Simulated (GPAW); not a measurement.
## P K-edge XANES of P on a Si site in SiOs

Aim: near-edge spectra at the defect, next to it and farther off in P on a Si site in SiOs.

Main program and level: GPAW 26.7.0; X-ray absorption from dipole matrix elements to empty bands, plane-wave PAW PBE, without spin-orbit coupling.

## (1) The structure

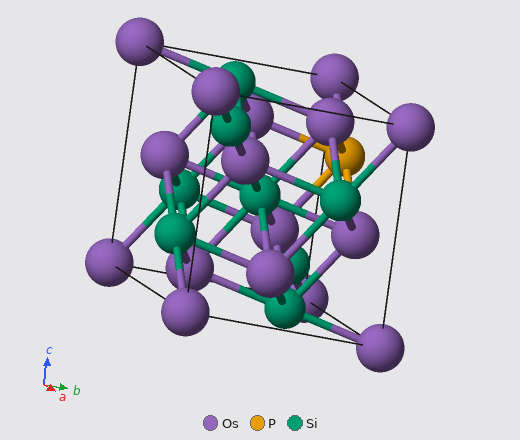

Start, viewed slightly off an axis; osmium purple, phosphorus orange, silicon teal. Some periodic images of atoms are drawn too.

The cell holds 18 atoms: 9 Os, 1 P and 8 Si. Its edges and angles: a = 6.569 Å, b = 6.569 Å, c = 6.569 Å, α = 113.6°, β = 66.4°, γ = 113.6°. It derives from SiOs. P on a Si site, neutral, in a 18-site supercell of SiOs.

## (2) Relaxation

Bond lengths around the absorber set the edge shape, so the atoms are relaxed before any spectrum.

File relax.py:

```python
import numpy as np
from ase import Atoms
from ase.parallel import parprint, paropen
from gpaw import GPAW, PW, FermiDirac, Mixer, MixerDif, setup_paths
from ase.optimize import BFGS

atoms = Atoms('Os9PSi8',
    cell=[[2.937789, 0, 5.875578],
     [-5.875578, 2.937789, 0],
     [0, -5.875578, 2.937789]],
    scaled_positions=[[0, 0, 0],
     [0.4444444, 0.2222222, 0.1111111],
     [0.3333333, 0.6666667, 0.3333333],
     [0.2222222, 0.1111111, 0.5555556],
     [0.8888889, 0.4444444, 0.2222222],
     [0.1111111, 0.5555556, 0.7777778],
     [0.7777778, 0.8888889, 0.4444444],
     [0.6666667, 0.3333333, 0.6666667],
     [0.5555556, 0.7777778, 0.8888889],
     [0.3888889, 0.9444444, 0.7222222],
     [0.8333333, 0.1666667, 0.8333333],
     [0.7222222, 0.6111111, 0.0555556],
     [0.6111111, 0.0555556, 0.2777778],
     [0.2777778, 0.3888889, 0.9444444],
     [0.5, 0.5, 0.5],
     [0.1666667, 0.8333333, 0.1666667],
     [0.0555556, 0.2777778, 0.3888889],
     [0.9444444, 0.7222222, 0.6111111]],
    magmoms=[0.0, 0.0, 0.0, 0.0, 0.0, 0.0, 0.0, 0.0, 0.0, 0.5, 0.0, 0.0, 0.0, 0.0, 0.0, 0.0, 0.0, 0.0],
    pbc=True)
atoms.calc = GPAW(legacy_gpaw=True, mode=PW(400, force_complex_dtype=True), xc='PBE', setups={},
    kpts={'size': (3, 3, 3), 'gamma': True}, occupations=FermiDirac(0.08),
    charge=0, mixer=MixerDif(0.05, 8, 50), maxiter=150,
    convergence={'density': 0.0001, 'eigenstates': 1e-6}, txt='relax.txt')
steps = []
opt = BFGS(atoms, logfile='-')
opt.attach(lambda: steps.append([atoms.get_potential_energy(), float(np.linalg.norm(atoms.get_forces(), axis=1).max())]))
done = opt.run(fmax=0.06, steps=35)
out = dict(done=bool(done), steps=steps, frac=atoms.get_scaled_positions().tolist())
import json
with paropen('out.json', 'w') as f:
    json.dump(out, f)
```

Command:

```console
> OMP_NUM_THREADS=1 mpirun -n 4 gpaw python relax.py
```

Numbers of over 12 decimals in the logs are rounded to 6 here.

The program printed:

```text
Input parameters:
  convergence: {density: 0.0001,
                eigenstates: 1e-06}
  kpts: {gamma: True,
         size: (3, 3, 3)}
  maxiter: 150
  mixer: {backend: pulay,
          beta: 0.05,
          method: difference,
          nmaxold: 8,
          weight: 50}
  mode: {ecut: 400.0,
         force_complex_dtype: True,
         name: pw}
  occupations: {fixmagmom: False,
                name: fermi-dirac,
[...]
Fermi level: 14.70415

No gap
No difference between direct/indirect transitions

Forces in eV/Ang:
[...]
16 Si    0.01134   -0.01135    0.01135
 17 Si   -0.02301   -0.03790    0.01012
Step     Time          Energy          fmax
BFGS:    0 01:33:05     -153.589168        0.175495
BFGS:    1 01:33:24     -153.591774        0.152201
BFGS:    2 01:33:54     -153.598765        0.063533
BFGS:    3 01:34:10     -153.599240        0.045494
[key lines of the parts left out:]
Converged after 4 iterations.
Dipole moment: (-1.610150, 0.696272, 0.001982) |e|*Ang
Free energy:   -153.599240
```

The job ended after 2.3 min (4 MPI ranks of Intel Xeon 6975P-C (Granite Rapids), shared host; peak memory 0.68 GiB; 9.2 min of CPU time).

In 3 steps the energy fell by 10 meV (energies extrapolated to zero smearing) and the largest force to 0.045 eV/Å. Atom 11 (Si; the text counts from 1, the script from 0) is among those that moved most, by 0.02 Å.

## (3) The field without a hole

A plain self-consistent run shows whether there is a gap and which moments survive; both decide the set-up of the core-hole run.

File scf.py:

```python
import numpy as np
from ase import Atoms
from ase.parallel import parprint, paropen
from gpaw import GPAW, PW, FermiDirac, Mixer, MixerDif, setup_paths
from gpaw.test import gen
setup_paths.insert(0, '.')
gen('P', name='nch1s', xcname='PBE', corehole=(1, 0, 0), write_xml=True)
from gpaw.mpi import world
world.barrier()

atoms = Atoms('Os9PSi8',
    cell=[[2.937789, 0, 5.875578],
     [-5.875578, 2.937789, 0],
     [0, -5.875578, 2.937789]],
    scaled_positions=[[0.0006074, 0.0003582, 0.9995857],
     [0.4448023, 0.2218076, 0.1105034],
     [0.3329749, 0.6670811, 0.3339406],
     [0.222142, 0.1111905, 0.5554761],
     [0.8888893, 0.444444, 0.2222219],
     [0.1115249, 0.5561633, 0.7781364],
     [0.7771707, 0.8885311, 0.4448584],
     [0.6662524, 0.3327258, 0.6663085],
     [0.5556359, 0.7776983, 0.8889692],
     [0.3888887, 0.9444445, 0.7222222],
     [0.8359755, 0.1685919, 0.8338112],
     [0.7221143, 0.6112191, 0.0554478],
     [0.6130365, 0.0560334, 0.2751357],
     [0.2773, 0.391531, 0.9463697],
     [0.5004778, 0.4973578, 0.4980747],
     [0.1647413, 0.8328556, 0.1693088],
     [0.0556635, 0.27767, 0.3889967],
     [0.9418022, 0.7202968, 0.6106334]],
    magmoms=[0.0, 0.0, 0.0, 0.0, 0.0, 0.0, 0.0, 0.0, 0.0, 0.5, 0.0, 0.0, 0.0, 0.0, 0.0, 0.0, 0.0, 0.0],
    pbc=True)
atoms.calc = calc = GPAW(legacy_gpaw=True, mode=PW(400, force_complex_dtype=True), xc='PBE', setups={9: 'nch1s'},
    kpts={'size': (3, 3, 3), 'gamma': True}, occupations=FermiDirac(0.05),
    charge=0, mixer=MixerDif(0.05, 8, 50), maxiter=150,
    convergence={'density': 0.0001, 'eigenstates': 1e-6}, txt='scf.txt')
energy = atoms.get_potential_energy() + calc.get_reference_energy()
ef = calc.get_fermi_level()
out = dict(energy=energy, fermi=ef, forces=atoms.get_forces().tolist(), magmoms=atoms.get_magnetic_moments().tolist())
parprint(f'all-electron energy {energy:.4f} eV, Fermi level {ef:.4f} eV')
ev = np.array([[calc.get_eigenvalues(k, s) for k in range(len(calc.get_ibz_k_points()))] for s in range(calc.get_number_of_spins())])
out['homo'], out['lumo'], out['counts'] = ev[ev < ef].max(), ev[ev > ef].min(), sorted(set((ev < ef).sum((0, 2)).tolist()))
out['filled'] = (ev[:, 0] < ef).sum(1).tolist()
import json
with paropen('out.json', 'w') as f:
    json.dump(out, f)
```

Command:

```console
> OMP_NUM_THREADS=1 mpirun -n 4 gpaw python scf.py
```

The program printed:

```text
Input parameters:
  convergence: {density: 0.0001,
                eigenstates: 1e-06}
  kpts: {gamma: True,
         size: (3, 3, 3)}
  maxiter: 150
  mixer: {backend: pulay,
          beta: 0.05,
          method: difference,
          nmaxold: 8,
          weight: 50}
  mode: {ecut: 400.0,
         force_complex_dtype: True,
         name: pw}
  occupations: {fixmagmom: False,
                name: fermi-dirac,
                width: 0.05}
  setups: {9: nch1s}
  xc: PBE

Initialize ...

[... PAW data sets ...]

Reference energy: -4292709.281272  # eV

Spin-polarized calculation.
Initial magnetic moment: 0.500000

[... convergence settings ...]
Symmetries present (total): 1
  [... symmetry matrices ...]

27 k-points: 3 x 3 x 3 Monkhorst-Pack grid
14 k-points in the irreducible part of the Brillouin zone
       k-points in crystal coordinates                weights
   0:     0.00000000    0.00000000    0.00000000          1/27
   1:     0.00000000    0.00000000    0.33333333          2/27
   2:     0.00000000    0.33333333   -0.33333333          2/27
   3:     0.00000000    0.33333333    0.00000000          2/27
   4:     0.00000000    0.33333333    0.33333333          2/27
   5:     0.33333333   -0.33333333   -0.33333333          2/27
   6:     0.33333333   -0.33333333    0.00000000          2/27
   7:     0.33333333   -0.33333333    0.33333333          2/27
   8:     0.33333333    0.00000000   -0.33333333          2/27
   9:     0.33333333    0.00000000    0.00000000          2/27
          ...
  13:     0.33333333    0.33333333    0.33333333          2/27

Wave functions: Plane wave expansion
  Cutoff energy: 400.000 eV
  Number of coefficients (min, max): 4135, 4159
  Pulay-stress correction: 0.000000 eV/Ang^3 (de/decut=0.000000)
  Using FFTW library
  Wavefunction extrapolation:
    Improved wavefunction reuse through dual PAW basis

Occupation numbers: Fermi-Dirac:
  width: 0.0500  # eV

Eigensolver
   Davidson(niter=2)

Densities:
  Coarse grid: 32*32*32 grid
  Fine grid: 64*64*64 grid
  Total Charge: 0.000000

Density mixing:
  Method: difference
  Backend: pulay
  Linear mixing parameter: 0.05
  old densities: 8
  Width of damping distribution: 1.1
  Damping of long wavelength oscillations: 50

[... Hamiltonian set-up ...]
Number of atoms: 18
Number of atomic orbitals: 144
Number of bands in calculation: 103
Number of valence electrons: 163
Bands to converge: occupied

... initialized

Initializing position-dependent things.

Density initialized from atomic densities
Creating initial wave functions:
  103 bands from LCAO basis set

              Os Si  Os
                   Si Si
            Os      Os
          P      Si     Si
              Os     Os
            Si Si
            Os      Os
                 Si
                  Os

Atomic positions and initial magnetic moments

Positions:
   0 Os    -0.000320   -5.872091    2.940141    ( 0.0000,  0.0000,  0.0000)
   1 Os     0.003487    0.002353    2.938106    ( 0.0000,  0.0000,  0.0000)
   2 Os    -2.941277   -0.002351    2.937467    ( 0.0000,  0.0000,  0.0000)
   3 Os    -0.000702   -2.937089    2.937084    ( 0.0000,  0.0000,  0.0000)
   4 Os     0.000004    0.000001    5.875579    ( 0.0000,  0.0000,  0.0000)
   5 Os    -2.940144   -2.938111    2.941274    ( 0.0000,  0.0000,  0.0000)
   6 Os    -2.937470   -0.003483    5.873227    ( 0.0000,  0.0000,  0.0000)
[...]
15 Si    -4.409533    1.451967    1.465344    ( 0.0000,  0.0000,  0.0000)
  16 Si    -1.467944   -1.469845    1.469845    ( 0.0000,  0.0000,  0.0000)
  17 Si    -1.465344   -1.471744    7.327544    ( 0.0000,  0.0000,  0.0000)

Unit cell:
           periodic     x           y           z      points  spacing
  1. axis:    yes    2.937789    0.000000    5.875578    32     0.1803
  2. axis:    yes   -5.875578    2.937789    0.000000    32     0.1803
[...]
iter:  10  -153.570231c  -3.78  -2.81    +0.0000
iter:  11  -153.567862c  -3.68  -2.91    +0.0000
iter:  12  -153.567333c  -4.43  -3.05    +0.0000
iter:  13  -153.567016c  -4.75  -3.23    +0.0000
iter:  14  -153.566879c  -4.68  -3.39    +0.0000
iter:  15  -153.566766c  -5.26  -3.42    +0.0000
iter:  16  -153.566659c  -5.95  -3.62    +0.0000
iter:  17  -153.566714c  -5.75  -3.93    +0.0000
iter:  18  -153.566645c  -6.17c -3.86    +0.0000
iter:  19  -153.566647c  -7.08c -4.22c   +0.0000

Converged after 19 iterations.

Dipole moment: (-1.609773, 0.694984, 0.001778) |e|*Ang

Total magnetic moment: (0.000000, 0.000000, 0.000000)
Local magnetic moments:
   0 Os ( 0.000000,  0.000000, -0.000000)
   1 Os ( 0.000000,  0.000000, -0.000000)
   2 Os ( 0.000000,  0.000000, -0.000000)
   3 Os ( 0.000000,  0.000000, -0.000000)
   4 Os ( 0.000000,  0.000000,  0.000000)
   5 Os ( 0.000000,  0.000000, -0.000000)
   6 Os ( 0.000000,  0.000000, -0.000000)
   7 Os ( 0.000000,  0.000000, -0.000000)
   8 Os ( 0.000000,  0.000000, -0.000000)
   9 P  ( 0.000000,  0.000000,  0.000000)
  10 Si ( 0.000000,  0.000000,  0.000000)
  11 Si ( 0.000000,  0.000000,  0.000000)
  12 Si ( 0.000000,  0.000000,  0.000000)
  13 Si ( 0.000000,  0.000000,  0.000000)
  14 Si ( 0.000000,  0.000000,  0.000000)
  15 Si ( 0.000000,  0.000000,  0.000000)
  16 Si ( 0.000000,  0.000000,  0.000000)
  17 Si ( 0.000000,  0.000000,  0.000000)

Energy contributions relative to reference atoms: (reference = -4292709.281272)

Kinetic:       +135.589506
Potential:     -106.077717
External:        +0.000000
XC:            -180.617334
Entropy (-ST):   -0.027052
Local:           -2.447576
SIC:             +0.000000
--------------------------
Free energy:   -153.580173
Extrapolated:  -153.566647

Spin contamination: 0.000001 electrons
Showing only first 2 kpts
                      Up                     Down
 Kpt  Band  Eigenvalues  Occupancy  Eigenvalues  Occupancy
  0    79     13.86461    1.00000     13.86461    1.00000
  0    80     13.86503    1.00000     13.86503    1.00000
  0    81     14.34464    0.99953     14.34464    0.99953
  0    82     14.84046    0.09429     14.84046    0.09429

  1    79     13.94302    1.00000     13.94302    1.00000
  1    80     14.07973    1.00000     14.07973    1.00000
  1    81     14.24466    0.99994     14.24466    0.99994
  1    82     15.39615    0.00000     15.39615    0.00000

Fermi level: 14.72734

No gap
No difference between direct/indirect transitions

Forces in eV/Ang:
  0 Os   -0.00047    0.00696    0.03325
  1 Os    0.00699    0.03325    0.00052
  2 Os   -0.00700   -0.03329   -0.00048
  3 Os    0.00667   -0.00666    0.00668
  4 Os   -0.00003    0.00001   -0.00002
  5 Os   -0.03325   -0.00048    0.00700
  6 Os    0.00049   -0.00703   -0.03325
[...]
15 Si   -0.03678    0.00186    0.02201
 16 Si    0.01124   -0.01126    0.01125
 17 Si   -0.02201   -0.03677    0.00185
Scalar-relativistic atomic PBE calculation for P (Phosphorus, Z=15)
Core hole in 1s state (1s occupation: 2.0)
450 radial gridpoints.
|------------------------------------------------|
|------------------------------------------------|
[... the atom generator's iteration count ...]

Energy contributions:
-------------------------
Kinetic:     +342.906436
XC:           -22.991824
Potential:   -661.790396
-------------------------
Total:       -341.875784

state      eigenvalue         ekin         rmax
-----------------------------------------------
1s^2.0 :   -76.579645   106.980195        0.068
2s^2.0 :    -6.393391    15.726762        0.419
2p^6.0 :    -4.575064    14.823216        0.354
3s^2.0 :    -0.513310     2.126100        1.575
3p^3.0 :    -0.202354     1.433676        1.835
-----------------------------------------------
(units: Bohr and Hartree)

Generating PAW setup
Kinetic energy of the core from tauc = 335.182992
Cutoffs:
rc(s)=1.800
rc(p)=1.800
rc(d)=1.800
rc(vbar)=1.620
rc(comp)=1.800
rc(nct)=1.800

Kinetic energy of the core states: 334.353209
Charge: 0.0
Core electrons: 10.0
Valence electrons: 5.0
Pseudo-core charge: 0.177519
Shape function alpha=3.086
Pseudo-electron charge 5.446445
state    eigenvalue         norm
--------------------------------
3s(2) :    -0.513310     1.123125
*s    :     0.486690
3p(3) :    -0.202354     1.007558
*p    :     0.797646
*d    :     0.000000
--------------------------------

Diagonalizing with gridspacing h=0.050

state   all-electron     PAW
-------------------------------
3s:      -0.513310    -0.513614
3p:      -0.202354    -0.202609
*d:                    0.037583
*f:                    0.071811
-------------------------------
all-electron energy -4292862.8479 eV, Fermi level 14.7273 eV
```

Elapsed: 76 s, on 4 MPI ranks; peak memory 0.65 GiB.

The mesh shows no gap, so the system is treated as a metal and the core electron is put at the Fermi level (neutral cell).

## (4) Reference energy of the cell

The photon energy needs a difference of total energies, so the cell and mesh of the coming hole run are first run without a hole.

scf.py, as its differences from that of step 3:

```diff
@@ -35,3 +35,3 @@
 atoms.calc = calc = GPAW(legacy_gpaw=True, mode=PW(400, force_complex_dtype=True), xc='PBE', setups={9: 'nch1s'},
-    kpts={'size': (3, 3, 3), 'gamma': True}, occupations=FermiDirac(0.05),
+    kpts={'size': (3, 3, 3), 'gamma': True}, occupations=FermiDirac(0.1),
     charge=0, mixer=MixerDif(0.05, 8, 50), maxiter=150,
```

The program printed:

```text
Input parameters:
  convergence: {density: 0.0001,
                eigenstates: 1e-06}
  kpts: {gamma: True,
         size: (3, 3, 3)}
  maxiter: 150
  mixer: {backend: pulay,
          beta: 0.05,
          method: difference,
          nmaxold: 8,
          weight: 50}
  mode: {ecut: 400.0,
         force_complex_dtype: True,
         name: pw}
  occupations: {fixmagmom: False,
                name: fermi-dirac,
[...]
3s(2) :    -0.513310     1.123125
*s    :     0.486690
3p(3) :    -0.202354     1.007558
*p    :     0.797646
*d    :     0.000000
--------------------------------

Diagonalizing with gridspacing h=0.050

state   all-electron     PAW
-------------------------------
3s:      -0.513310    -0.513614
3p:      -0.202354    -0.202609
*d:                    0.037583
*f:                    0.071811
-------------------------------
all-electron energy -4292862.8525 eV, Fermi level 14.6864 eV
[key lines of the parts left out:]
Converged after 18 iterations.
Dipole moment: (-1.609944, 0.694518, 0.003325) |e|*Ang
Free energy:   -153.614726
Fermi level: 14.68644
```

Wall time 73 s (4 MPI ranks); peak memory 0.65 GiB.

Reference energy: -4292862.853 eV with the cores included.

(Continued in part 2 of 3.)

[Banner, clock and machine lines of the logs are left out without a mark of their own.]

[Logs are printed without paths, hosts, clocks, repeated set-up lines and the standing remarks that a program may print on its own settings, such as how far it seeks lower states.]

[Hosts, paths, dates, database ids (printed as entryN), source tags and the programs' standing remarks are cut or masked in the printed files.]

[Lists of maxima count a maximum above −3 eV only where it reaches 4 % of the highest in the window and stands out from its surroundings by 2 % of it (1.5 % where it reaches 55 %); shoulders and weaker maxima are passed over, and of the rest the first, up to two pre-edge ones and the few strongest are named.]
